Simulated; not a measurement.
Geometry relaxation of Se

The run: geometry relaxation of Se (1 atom in the cell). Method and program: DFT LDA, scalar-relativistic, plane waves, PAW, no spin polarisation.

The structure derives from a Materials Project entry. It belongs to a series of runs on one base structure; here: cell and atoms relaxed tightly for response. Figures and captions count atoms from 1; the log counts them from 0 in places.

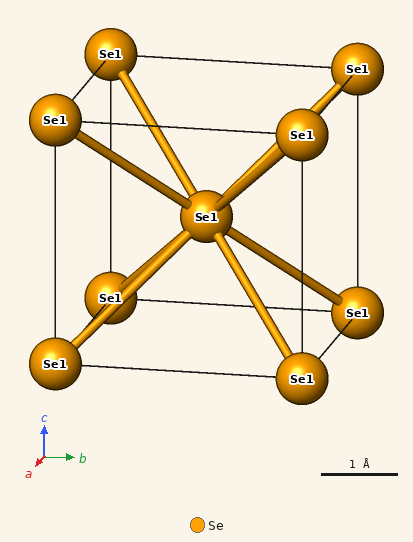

**Figure 1.** The starting structure (ball-and-stick view of the cell 2 times as large as that of the calculation, set on its symmetry axes, seen slightly off an axis; atoms are numbered from 1 in the order of the input).

The input
```yaml
crystal:
  lattice:
    - [-1.6781293665, 1.6781293665, 1.6781293665]
    - [1.6781293665, -1.6781293665, 1.6781293665]
    - [1.6781293665, 1.6781293665, -1.6781293665]
  atoms:
    - { symbol: Se, position: [0.0, 0.0, 0.0] }
basis:
  ecutwfc: 420
kpoints:
  mp_grid: { grid: [20, 20, 20] }
hamiltonian:
  xc: lda
scf:
  occupations: { method: fermi_dirac, width: 0.15 }
output:
  forces: true
  stress: true
  eigenvalues: true
relax:
  adjacent_minimum: "off"
  f_tol: 0.001
  max_steps: 60
  cell: { stress_tol: 0.01 }
```

Launched with:
```bash
dft run input.yaml --threads 1 --pin off --max-ram 3072MiB --backend cpu --events-out ev --progress --plain --runs-dir out
```

Log
```
Engine: dft, x86_64-unknown-linux-gnu
Pseudopotentials: kind: paw
Pseudopotential: Se, paw, valence charge 16, recommended cutoff 420 eV (normal), Se.paw
Functional definition: SPW92
  exchange = slater_x
  correlation = pw_c
Crystal: 1 atoms, lattice volume = 18.903 Å³
Basis set: ecut = 420 eV, 369 PW (Γ)
Bands: 12, of which v1, the nominal top of the filled ones, is band 8 counted from 1 (7 counted from 0)
Symmetry: 48 space group operations
Space group: Im-3m (ITA 229), of the structure as read, at distance tolerance 2.7e-5 Å
k-points: 256 of 8000
Non-local potential: Se, projectors of the file, l = 0: 2, l = 1: 2, l = 2: 3, l = 3: 1
PAW form: soft (Blöchl's): semilocal exchange-correlation on the pseudo side does not see the compensation charge
PAW frozen core: Se, regenerated for the run's functional, and the local potential with it (the file was generated under x = pbe(κ = 0.804, μ = 0.2195149727645171), c = pbe(β = 0.06672455060314922))
PAW one-centre angular grid: Se, 590 points (default); XC on 64 Gauss nodes
Initial density: superposition of atomic densities (neutral atoms: chi_scale 0, normalization atom), corrected by the library's trained network
Initial wavefunctions: pseudopotential atomic-orbital guess
Functional: x = slater, c = lda
SCF iter   1: F=—  HF=-5382.841368 eV  |F-HF|=—  |Δ(HF+E_count)|=         —  Δρ=5.05e-3  dr2=2.30e-3  ethr=1.77e-3  ⟨swp⟩=5.1  Hψ=17900  notcnv=0
preconditioner: auto → Kerker (q_TF=auto, 2.654 Å⁻¹)  [metal: Δε(μ)=0.026 eV  Ē_g=15.477 eV  σ=0.150 eV  W_gap=0.04  n_scr=12 (ndim 8)  ℏωp=20.9 eV  f_vac=0.000  D(μ)=0.68/eV (n_scr^D=0)]
SCF iter   2: F=—  HF=-5382.840592 eV  |F-HF|=—  |Δ(HF+E_count)|=   7.75e-4  Δρ=2.76e-3  dr2=7.92e-4  ethr=1.44e-5  ⟨swp⟩=1.1  Hψ=5206  notcnv=0
SCF iter   3: F=—  HF=-5382.840276 eV  |F-HF|=—  |Δ(HF+E_count)|=   3.16e-4  Δρ=4.66e-4  dr2=4.39e-5  ethr=4.95e-6  ⟨swp⟩=2.6  Hψ=4602  notcnv=0
SCF iter   4: F=—  HF=-5382.840251 eV  |F-HF|=—  |Δ(HF+E_count)|=   2.53e-5  Δρ=1.31e-4  dr2=1.14e-6  ethr=2.74e-7  ⟨swp⟩=2.5  Hψ=4585  notcnv=0
SCF iter   5: F=—  HF=-5382.840251 eV  |F-HF|=—  |Δ(HF+E_count)|=   1.55e-7  Δρ=5.56e-5  dr2=7.05e-7  ethr=7.10e-9  ⟨swp⟩=2.0  Hψ=5247  notcnv=0
SCF iter   6: F=—  HF=-5382.840250 eV  |F-HF|=—  |Δ(HF+E_count)|=   7.39e-7  Δρ=3.19e-5  dr2=2.33e-7  ethr=4.41e-9  ⟨swp⟩=2.2  Hψ=4982  notcnv=0
SCF iter   7: F=-5382.840250 eV  HF=-5382.840250 eV  |F-HF|=4.25e-8  |Δ(HF+E_count)|=   3.21e-7  Δρ=8.57e-6  dr2=1.70e-8  ethr=6.25e-10  ⟨swp⟩=5.1  Hψ=14522  notcnv=0
SCF 1 converged in 7 iterations: F = -5382.840250 eV  dr2 = 1.70e-8
  greatest PAW one-centre occupation: 1.000 electrons in one spin orbital (limit 2), on the Se atom at site 0 (counted from 0), in its partial waves of l = 2
relax step   1: F+E_penalty+E_count = -5382.84024962 eV  Δ(F+E_penalty+E_count) = +0.000e0 eV  max|allowed force component| = 0.000e0 eV/Å  Δτ_max = 0.0000 Å  P = +0.395 GPa  Ω = 18.903 Å³  (7 SCF iters, dr2 threshold 1.00e-7 eV, accepted)
Crystal: 1 atoms, lattice volume = 19.052 Å³
Initial density: handed on by an earlier stage of this run
Initial wavefunctions: those handed on with the density
iter 1 solved again at ethr=5.43e-8 eV; its pass at ethr=3.10e-3 eV (dr2=8.69e-6 eV) is discarded
SCF iter   1: F=—  HF=-5382.840256 eV  |F-HF|=—  |Δ(HF+E_count)|=         —  Δρ=2.12e-4  dr2=7.88e-6  ethr=5.43e-8  ⟨swp⟩=2.2  Hψ=22375  notcnv=0
preconditioner: auto → Kerker (q_TF=auto, 2.650 Å⁻¹)  [metal: Δε(μ)=0.026 eV  Ē_g=15.410 eV  σ=0.150 eV  W_gap=0.04  n_scr=12 (ndim 8)  ℏωp=20.8 eV  f_vac=0.000  D(μ)=0.69/eV (n_scr^D=0)]
SCF iter   2: F=—  HF=-5382.840254 eV  |F-HF|=—  |Δ(HF+E_count)|=   1.60e-6  Δρ=1.32e-4  dr2=3.20e-6  ethr=4.92e-8  ⟨swp⟩=2.0  Hψ=5051  notcnv=0
SCF iter   3: F=—  HF=-5382.840253 eV  |F-HF|=—  |Δ(HF+E_count)|=   6.99e-7  Δρ=3.66e-5  dr2=2.99e-7  ethr=2.00e-8  ⟨swp⟩=1.4  Hψ=3443  notcnv=0
SCF iter   4: F=-5382.840253 eV  HF=-5382.840253 eV  |F-HF|=2.77e-9  |Δ(HF+E_count)|=   1.42e-7  Δρ=1.23e-5  dr2=1.42e-8  ethr=6.25e-10  ⟨swp⟩=5.0  Hψ=14861  notcnv=0
SCF 2 converged in 4 iterations: F = -5382.840253 eV  dr2 = 1.42e-8
relax step   2: F+E_penalty+E_count = -5382.84025312 eV  Δ(F+E_penalty+E_count) = -3.504e-6 eV  max|allowed force component| = 0.000e0 eV/Å  Δτ_max = 0.0000 Å  P = -0.309 GPa  Ω = 19.052 Å³  energy of the carried Pulay correction = -3.435e-5 eV  (4 SCF iters, dr2 threshold 1.00e-7 eV, accepted)
Crystal: 1 atoms, lattice volume = 18.986 Å³
iter 1 solved again at ethr=9.89e-9 eV; its pass at ethr=3.10e-3 eV (dr2=1.58e-6 eV) is discarded
SCF iter   1: F=—  HF=-5382.840332 eV  |F-HF|=—  |Δ(HF+E_count)|=         —  Δρ=9.54e-5  dr2=1.44e-6  ethr=9.89e-9  ⟨swp⟩=2.2  Hψ=21659  notcnv=0
preconditioner: auto → Kerker (q_TF=auto, 2.652 Å⁻¹)  [metal: Δε(μ)=0.026 eV  Ē_g=15.435 eV  σ=0.150 eV  W_gap=0.04  n_scr=12 (ndim 8)  ℏωp=20.9 eV  f_vac=0.000  D(μ)=0.69/eV (n_scr^D=0)]
SCF iter   2: F=—  HF=-5382.840332 eV  |F-HF|=—  |Δ(HF+E_count)|=   3.33e-7  Δρ=5.76e-5  dr2=5.61e-7  ethr=9.01e-9  ⟨swp⟩=2.0  Hψ=5120  notcnv=0
SCF iter   3: F=-5382.840332 eV  HF=-5382.840332 eV  |F-HF|=5.16e-8  |Δ(HF+E_count)|=   1.20e-7  Δρ=1.66e-5  dr2=6.17e-8  ethr=6.25e-10  ⟨swp⟩=3.0  Hψ=11019  notcnv=0
SCF 3 converged in 3 iterations: F = -5382.840332 eV  dr2 = 6.17e-8
relax step   3: F+E_penalty+E_count = -5382.84033195 eV  Δ(F+E_penalty+E_count) = -7.882e-5 eV  max|allowed force component| = 0.000e0 eV/Å  Δτ_max = 0.0000 Å  P = -0.003 GPa  Ω = 18.986 Å³  energy of the carried Pulay correction = -1.927e-5 eV  (3 SCF iters, dr2 threshold 1.00e-7 eV, accepted)
Initial wavefunctions: pseudopotential atomic-orbital guess (no wavefunctions were taken with the density)
iter 1 solved again at ethr=9.12e-8 eV; its pass at ethr=3.10e-3 eV (dr2=1.46e-5 eV) is discarded
SCF iter   1: F=—  HF=-5382.840234 eV  |F-HF|=—  |Δ(HF+E_count)|=         —  Δρ=9.83e-4  dr2=3.84e-6  ethr=9.12e-8  ⟨swp⟩=2.6  Hψ=25400  notcnv=0
SCF iter   2: F=—  HF=-5382.840320 eV  |F-HF|=—  |Δ(HF+E_count)|=   8.59e-5  Δρ=4.99e-4  dr2=9.99e-7  ethr=2.40e-8  ⟨swp⟩=1.0  Hψ=3072  notcnv=0
SCF iter   3: F=—  HF=-5382.840350 eV  |F-HF|=—  |Δ(HF+E_count)|=   3.01e-5  Δρ=3.65e-6  dr2=2.89e-9  ethr=6.24e-9  ⟨swp⟩=1.0  Hψ=3072  notcnv=0
SCF iter   4: F=—  HF=-5382.840350 eV  |F-HF|=—  |Δ(HF+E_count)|=   1.59e-9  Δρ=2.41e-6  dr2=1.02e-9  ethr=1.81e-11  ⟨swp⟩=2.0  Hψ=5113  notcnv=0
SCF iter   5: F=—  HF=-5382.840350 eV  |F-HF|=—  |Δ(HF+E_count)|=  2.00e-10  Δρ=3.94e-7  dr2=2.89e-11  ethr=6.38e-12  ⟨swp⟩=2.0  Hψ=3874  notcnv=0
SCF iter   6: F=-5382.840350 eV  HF=-5382.840350 eV  |F-HF|=0.00e0  |Δ(HF+E_count)|=  6.37e-12  Δρ=1.49e-8  dr2=2.62e-14  ethr=1.00e-12  ⟨swp⟩=3.4  Hψ=12397  notcnv=0
SCF 4 converged in 6 iterations: F = -5382.840350 eV  dr2 = 2.62e-14
relax step   4: F+E_penalty+E_count = -5382.84035038 eV  Δ(F+E_penalty+E_count) = -1.843e-5 eV  max|allowed force component| = 0.000e0 eV/Å  Δτ_max = 0.0000 Å  P = -0.002 GPa  Ω = 18.986 Å³  stress off target by 2.46e-3 GPa  SCF on the basis re-selected at this cell (its energy is not comparable with the rows above)  (6 SCF iters)
```

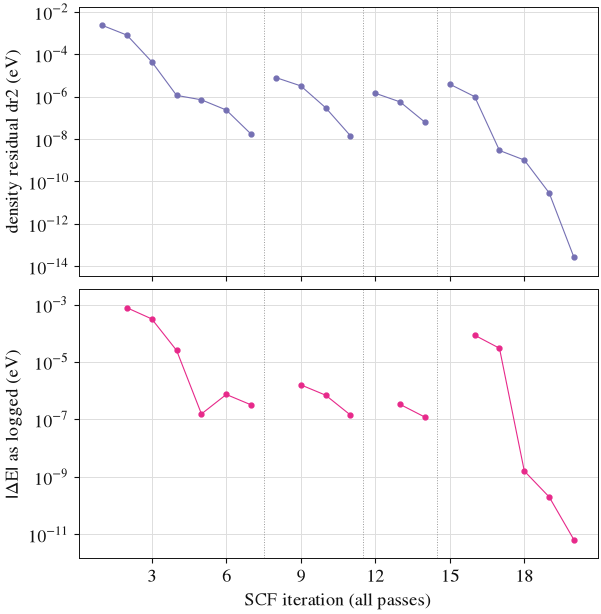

**Figure 2.** Convergence of the self-consistent field: density residual dr2 and size of the energy change against the SCF iteration. The dotted lines part the SCF passes of the relaxation: geometry steps, rejected trials and re-solves on a re-selected basis. The passes take 7, 4, 3 and 6 iterations.

```
basis re-selected at this cell: Δ(F+E_penalty+E_count) = -1.843e-5 eV, ΔP = +0.000 GPa vs the last step (what re-selecting the basis moved, of the pressure what is left beyond the Pulay correction that the steps carried, after the strain that the cell walked since its last selection, with what the two solves' SCF thresholds leave and, on support functions, any second-order correction that the steps lacked; it is no measure of the basis error at this ecutwfc). This SCF's stress stands 2.46e-3 GPa from its target on what of the cell is left free (relax.cell.stress_tol is 1.00e-2 GPa) and its largest allowed force component is 0.00e0 eV/Å (relax.f_tol is 1.00e-3 eV/Å): within both
SCF converged after 6 iterations
Free energy (F): -5382.840350 eV
Harris-Foulkes:  -5382.840350 eV  (|F-HF|=0.00e0)
Internal energy: -5382.789744 eV  (E = F + TS)
E sigma→0 (E₀):  -5382.815047 eV
Entropy (-TS):   -0.050606 eV (-50.606 meV/atom)
Fermi energy:    12.121296 eV
--- Per-component energies (eV) ---
  E_band       = -332.174059
  E_kinetic    = 118.344280
  E_local      = -2001.524495  (includes V_loc(G=0)·N_el)
  E_nonlocal   = -587.393687
  E_hartree    = 1012.722076
  E_xc         = -103.577712
  E_vxc        = -98.435665  (∫ρ·V_xc dr)
  E_paw        = -1827.942591  (= ΣΔE_a)
  E_vpaw       = 211.391987  (= ΣTr[D̂ρ^β])
  E_aug_tail   = -0.000628  (compensation charges beyond the density's cutoff)
  E_ewald      = -1995.634350
  E_core_change = 2.217362  (= ΣΔE_core)
  E_smearing   = -0.050606  (= −TS)
  E_closure    = 0.000000  (closes the sum)
  Σ components = -5382.840350   (vs F -5382.840350, Δ=0.00e0)
--- Forces (eV/Å), atoms counted from 1 ---
  atom   1  Se     0.00000000    -0.00000000     0.00000000
  max |Σ_I F_I| component: 1.31e-31 eV/Å
--- Stress (GPa, compression-positive) ---
       -0.002462       0.000000      -0.000000
       -0.000000      -0.002462       0.000000
       -0.000000      -0.000000      -0.002462
  P = ⅓ Tr σ = -0.0025 GPa (-0.025 kbar)
--- Band table (eV; the first three rows and the last of 256) ---
  k-point 0: bands = ["-36.5084", "-36.5084", "-36.5084", "-36.4974", "-36.4974", "-4.6521", "15.4052", "15.4052", "15.4052", "24.0523", "24.8581", "24.8581"]
  k-point 1: bands = ["-36.5085", "-36.5082", "-36.5079", "-36.4975", "-36.4974", "-4.5953", "15.0342", "15.2784", "15.3821", "24.2364", "24.5881", "24.8179"]
  k-point 2: bands = ["-36.5087", "-36.5076", "-36.5063", "-36.4978", "-36.4975", "-4.4256", "14.0703", "14.9376", "15.3144", "23.7736", "23.9666", "25.4371"]
  k-point 255: bands = ["-36.5089", "-36.5089", "-36.4886", "-36.4886", "-36.4886", "1.8548", "8.6409", "8.6409", "8.6409", "15.9024", "15.9024", "36.0513"]
--- Relaxed structure (3 steps of the walk, 3 accepted, 1 SCFs on fresh bases) ---
  F+E_penalty+E_count = -5382.84035038 eV   max|allowed force component| = 0.000e0 eV/Å   (the final SCF, on the basis selected at the relaxed cell)
  cell:  # Å, volume = 18.9864 Å³
    - [-1.6805859126271705, 1.6805859126271705, 1.6805859126271705]
    - [1.6805859126271705, -1.6805859126271705, 1.6805859126271705]
    - [1.6805859126271705, 1.6805859126271705, -1.6805859126271705]
  atoms:
    - { symbol: Se, position: [0.0, 0.0, 0.0] }
```

Trajectory as extended XYZ (Å, eV, eV/Å), 4 frames, from step=1 to step=4
```
1
Lattice="-1.6781 1.6781 1.6781 1.6781 -1.6781 1.6781 1.6781 1.6781 -1.6781" Properties=species:S:1:pos:R:3:forces:R:3 step=1 energy=-5382.84025 pressure_GPa=0.40
Se    0.0000    0.0000    0.0000    0.0000   0.0000   0.0000
1
Lattice="-1.6825 1.6825 1.6825 1.6825 -1.6825 1.6825 1.6825 1.6825 -1.6825" Properties=species:S:1:pos:R:3:forces:R:3 step=2 energy=-5382.84025 pressure_GPa=-0.31
Se    0.0000    0.0000    0.0000    0.0000   0.0000   0.0000
1
Lattice="-1.6806 1.6806 1.6806 1.6806 -1.6806 1.6806 1.6806 1.6806 -1.6806" Properties=species:S:1:pos:R:3:forces:R:3 step=3 energy=-5382.84033 pressure_GPa=-0.00
Se    0.0000    0.0000    0.0000    0.0000   0.0000   0.0000
1
Lattice="-1.6806 1.6806 1.6806 1.6806 -1.6806 1.6806 1.6806 1.6806 -1.6806" Properties=species:S:1:pos:R:3:forces:R:3 step=4 energy=-5382.84035 pressure_GPa=-0.00
Se    0.0000    0.0000    0.0000    0.0000   0.0000   0.0000
```

Key numbers

- outcome: converged
- space group (tolerance 0.01 Å): Im-3m (229)
- electrons treated: 16
- free energy: −5382.8404 eV
- Fermi energy: 12.121 eV
- gap on the k-point mesh: none (metallic)
- pressure: 0.00 GPa
- final volume: 18.99 Å³
- largest force (length of the vector) at the end: under 0.001 eV/Å
- final cell: a = 2.911 Å, b = 2.911 Å, c = 2.911 Å, α = 109.47°, β = 109.47°, γ = 109.47°
- hardware: 1 thread of Intel Xeon @ 2.50GHz (Skylake/Cascade Lake), 189 GiB of memory available, shared host
- wall time: 38 s
- peak memory: 0.37 GiB

Notes

Results for this metal are sensitive to the k-point mesh.
